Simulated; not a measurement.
# The first electron to leave Hg⁷⁺

Aim: remove one electron from each of the outer sub-shells of Hg⁷⁺ ([Xe] 4f14 5d5) in turn, let the ion relax, and find the cheapest removal. The parent's configuration is the lowest that an earlier search found at this level.

Program: a radial shooting solver on a logarithmic mesh, Libxc functionals. Level of theory: non-relativistic Kohn-Sham, PBE, spin-polarised, spherical densities, point nucleus; open shells are filled with parallel spins first. These are calculated values, not measurements, unless marked.

2 further runs of the same task are left out: 2 set aside as unsound or not needed.

### Step 1. What is computed

- element: mercury (Z = 80)
- charge: +7
- electrons: 73
- configuration: [Xe] 4f14 5d5

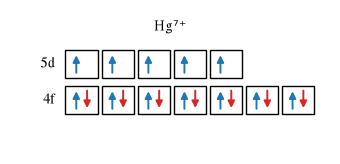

Occupation of the outer shells (arrows by Hund's rule).

In the logs a row gives level, spin channel, occupation and eigenvalue; Etot, Ekin, Encl (electron-nucleus), Eh (Hartree) and Exc are energies, all in hartree; err is the last residual, it the number of iterations.

### Step 2. The parent, Hg⁷⁺

From an earlier run at this level the parent has E = -18399.715961 hartree and these outer levels (eV):

| level | occupation | energy (eV) |
| --- | --- | --- |
| 4f up | 7 | -218.77 |
| 4f down | 7 | -217.97 |
| 5s up | 1 | -197.54 |
| 5s down | 1 | -193.15 |
| 5p up | 3 | -164.67 |
| 5p down | 3 | -160.04 |
| 5d up | 5 | -110.18 |
| 5d down | 0 | -105.36 |

### Step 3. Remove 5d: [Xe] 4f14 5d4

Input:

```text
Z 80
configuration [Xe] 4f14 5d4
relativity non-relativistic
functional pbe,pbe
spin polarised
nucleus point
```

The log of the run:

```text
1s      1   1.0000       -2761.71563291
2s      1   1.0000        -466.32912044
2p      1   3.0000        -448.75947296
3s      1   1.0000        -113.40654995
3p      1   3.0000        -105.10043477
3d      1   5.0000         -89.60993168
4s      1   1.0000         -27.98481624
4p      1   3.0000         -24.37928998
4d      1   5.0000         -17.74253063
4f      1   7.0000          -8.80961808
5s      1   1.0000          -7.96353857
5p      1   3.0000          -6.74195069
5d      1   4.0000          -4.70049416
1s      2   1.0000       -2761.71559610
2s      2   1.0000        -466.30929774
2p      2   3.0000        -448.74436468
3s      2   1.0000        -113.39854614
3p      2   3.0000        -105.09232611
3d      2   5.0000         -89.59660453
4s      2   1.0000         -27.97008814
4p      2   3.0000         -24.36335848
4d      2   5.0000         -17.72291792
4f      2   7.0000          -8.78433799
5s      2   1.0000          -7.82562699
5p      2   3.0000          -6.59665681
5d      2   0.0000          -4.54899775
Etot -18395.342778778093
Ekin 18391.210280103536
Encl -43465.32212090361
Eh 7023.126708057428
Exc -344.357646035446
err 7.451663591644139e-09
it 15
```

E − E(parent) = 119.00 eV.

### Step 4. Remove 5p: [Kr] 4d10 4f14 5s2 5p5 5d5

Input:

```text
Z 80
configuration [Kr] 4d10 4f14 5s2 5p5 5d5
relativity non-relativistic
functional pbe,pbe
spin polarised
nucleus point
```

The log of the run:

```text
1s      1   1.0000       -2761.82263592
2s      1   1.0000        -466.41036238
2p      1   3.0000        -448.84360165
3s      1   1.0000        -113.48458872
3p      1   3.0000        -105.17917010
3d      1   5.0000         -89.68808497
4s      1   1.0000         -28.06558451
4p      1   3.0000         -24.46035401
4d      1   5.0000         -17.82369092
4f      1   7.0000          -8.89076110
5s      1   1.0000          -8.04197689
5p      1   3.0000          -6.81669530
5d      1   5.0000          -4.76421311
1s      2   1.0000       -2761.81733097
2s      2   1.0000        -466.38259015
2p      2   3.0000        -448.81991952
3s      2   1.0000        -113.47132957
3p      2   3.0000        -105.16496127
3d      2   5.0000         -89.66728662
4s      2   1.0000         -28.04032088
4p      2   3.0000         -24.43298841
4d      2   5.0000         -17.79079928
4f      2   7.0000          -8.84849516
5s      2   1.0000          -7.82319232
5p      2   2.0000          -6.58963745
5d      2   0.0000          -4.53488592
Etot -18393.481595854813
Ekin 18389.36880952648
Encl -43456.45483458938
Eh 7018.018754370696
Exc -344.4143251626107
err 1.5571696081605508e-08
it 14
```

E − E(parent) = 169.65 eV.

### Step 5. Remove 5s: [Kr] 4d10 4f14 5s1 5p6 5d5

Input:

```text
Z 80
configuration [Kr] 4d10 4f14 5s1 5p6 5d5
relativity non-relativistic
functional pbe,pbe
spin polarised
nucleus point
```

The log of the run:

```text
1s      1   1.0000       -2761.85098240
2s      1   1.0000        -466.44119505
2p      1   3.0000        -448.87238915
3s      1   1.0000        -113.51772976
3p      1   3.0000        -105.21181590
3d      1   5.0000         -89.72065395
4s      1   1.0000         -28.09961657
4p      1   3.0000         -24.49420366
4d      1   5.0000         -17.85737023
4f      1   7.0000          -8.92383519
5s      1   1.0000          -8.06102765
5p      1   3.0000          -6.83362564
5d      1   5.0000          -4.77645993
1s      2   1.0000       -2761.84466954
2s      2   1.0000        -466.41180581
2p      2   3.0000        -448.84885433
3s      2   1.0000        -113.50335663
3p      2   3.0000        -105.19715315
3d      2   5.0000         -89.69952521
4s      2   1.0000         -28.07267460
4p      2   3.0000         -24.46525679
4d      2   5.0000         -17.82271737
4f      2   7.0000          -8.87953683
5s      2   0.0000          -7.84057162
5p      2   3.0000          -6.60640390
5d      2   0.0000          -4.54987575
Etot -18392.24773151784
Ekin 18388.13572615973
Encl -43451.93102802295
Eh 7015.904745485026
Exc -344.35717513964903
err 1.528071037183235e-08
it 14
```

E − E(parent) = 203.22 eV.

### Step 6. Remove 4f: [Xe] 4f13 5d5

Input:

```text
Z 80
configuration [Xe] 4f13 5d5
relativity non-relativistic
functional pbe,pbe
spin polarised
nucleus point
```

The log of the run:

```text
1s      1   1.0000       -2762.28222676
2s      1   1.0000        -466.95331936
2p      1   3.0000        -449.36952325
3s      1   1.0000        -114.11491165
3p      1   3.0000        -105.80509173
3d      1   5.0000         -90.30425083
4s      1   1.0000         -28.54786011
4p      1   3.0000         -24.93796911
4d      1   5.0000         -18.29509839
4f      1   7.0000          -9.36043131
5s      1   1.0000          -8.15369099
5p      1   3.0000          -6.91197773
5d      1   5.0000          -4.82759284
1s      2   1.0000       -2762.28212922
2s      2   1.0000        -466.92526699
2p      2   3.0000        -449.34845726
3s      2   1.0000        -114.06565599
3p      2   3.0000        -105.75948623
3d      2   5.0000         -90.26202048
4s      2   1.0000         -28.48236598
4p      2   3.0000         -24.87106716
4d      2   5.0000         -18.22321622
4f      2   6.0000          -9.28007356
5s      2   1.0000          -7.97216650
5p      2   3.0000          -6.72423623
5d      2   0.0000          -4.63721284
Etot -18391.075547698398
Ekin 18386.96326252829
Encl -43420.6501949355
Eh 6986.125563811875
Exc -343.5141791030625
err 1.3473984326738849e-08
it 14
```

E − E(parent) = 235.12 eV.

### Step 7. All runs together

| case | final configuration | Δ-SCF (eV) | −ε of the level emptied (eV) |
| --- | --- | --- | --- |
| remove 5d | [Xe] 4f14 5d4 | 119.00 | 110.18 |
| remove 5p | [Kr] 4d10 4f14 5s2 5p5 5d5 | 169.65 | 160.04 |
| remove 5s | [Kr] 4d10 4f14 5s1 5p6 5d5 | 203.22 | 193.15 |
| remove 4f | [Xe] 4f13 5d5 | 235.12 | 217.97 |

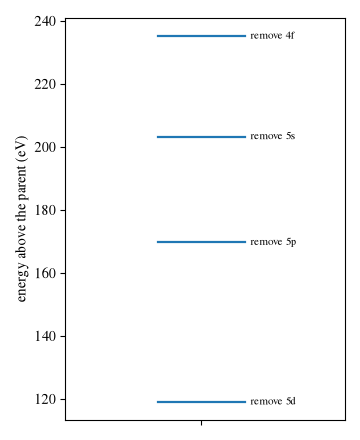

Cost of each removal (blue) and rearrangement (red).

The 5d electron leaves first, at 119.00 eV; the next cheapest, 5p, costs 169.65 eV. 5d is also the highest occupied level of the parent. NIST lists 114 eV (theoretical), between the same two configurations. Relativity is left out here, which matters for elements this heavy. Open shells are spherical and high-spin; term and fine-structure splittings are not resolved.

Run times: 5 timed runs behind this took 0.27 to 0.29 s of wall time each (median 0.28 s), on one thread (processor not recorded).
